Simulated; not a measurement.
# Neighbours in LiIn, shell by shell

LiIn (space group Fd3̄m, No. 227), with a = 6.781 Å. The picture shows the structure after relaxing cell and atoms with PBEsol.

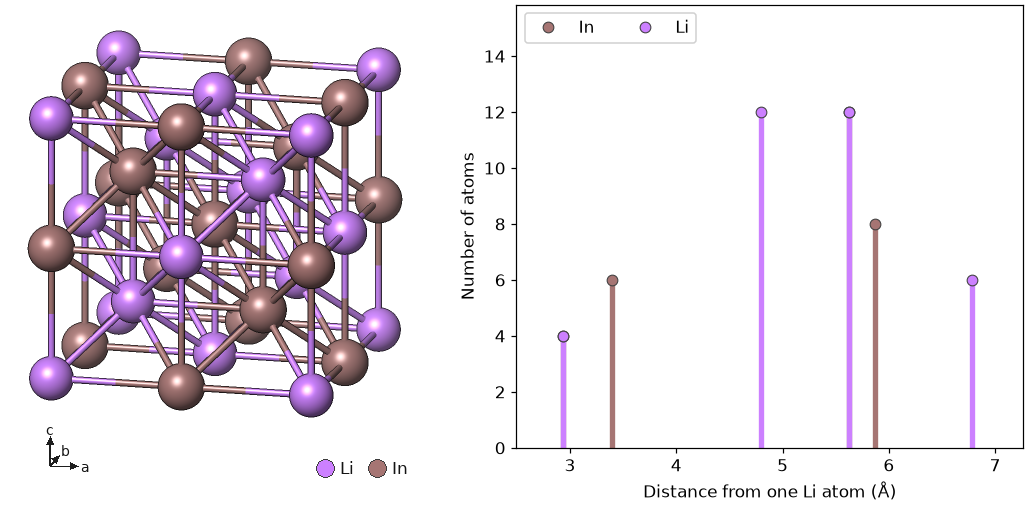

Counting outward from one Li, the atoms come in shells: 4 In at 2.94 Å, 4 Li at 2.94 Å, 6 In at 3.39 Å and 12 Li at 4.80 Å. A pair distribution function has its peaks at these distances, each broadened by the atoms' motion. The nearest other Li atoms lie 2.94 Å away, 1.00 times as far as the first shell.

| distance (Å) | element | atoms |
| --- | --- | --- |
| 2.936 | In | 4 |
| 2.936 | Li | 4 |
| 3.391 | In | 6 |
| 4.795 | Li | 12 |
| 5.623 | In | 12 |
| 5.623 | Li | 12 |
| 5.873 | In | 8 |
| 6.781 | Li | 6 |

The run says nothing on whether this crystal structure is the stable one.

Run time: 17 s on 1 thread of Arm Neoverse V2, shared host (cell relaxation, PBEsol, LiIn, 4 atoms, k-mesh 10×10×10, cutoff 420 eV).
